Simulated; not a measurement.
# Electron bands of Cs₃Pb₂Cl₇, by element

A slab with the composition Cs₃Pb₂Cl₇, 11.6 Å thick, a = 5.605 Å in the plane. Calculated with the PBE functional and spin–orbit coupling (a plane-wave cutoff of 420 eV and 6 × 6 × 1 k-points). The size of the dots shows how much of each state lies on each element, as shares of the weight projected on atoms.

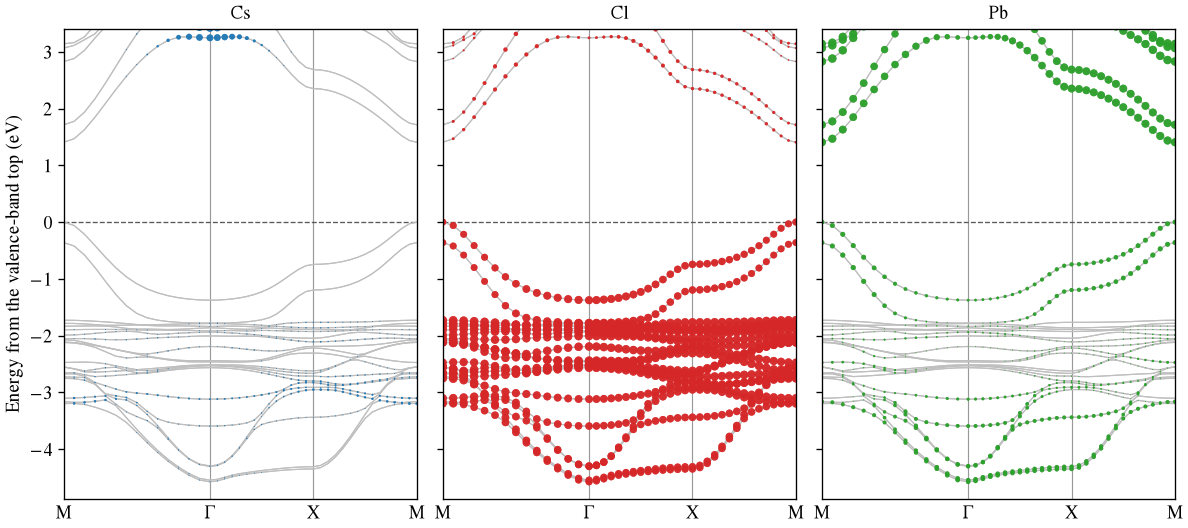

At the valence-band top, at M, 69 % of the weight lies on Cl and 31 % on Pb. At the conduction-band bottom, at M, 91 % of the weight lies on Pb and 9 % on Cl. Both band edges lie at M on this path. The gap is 1.41 eV and direct on this path, to within 0.01 eV. PBE as a rule gives too small a gap, so the measured one is probably larger.

Cost of the run (SCF, fields at the nuclei and bands, PBE, spin-orbit, Cs3Pb2Cl7, 12 atoms, k-mesh 6×6×1, cutoff 420 eV): 15 min of wall time on 4 threads of Arm Neoverse V2, shared host.
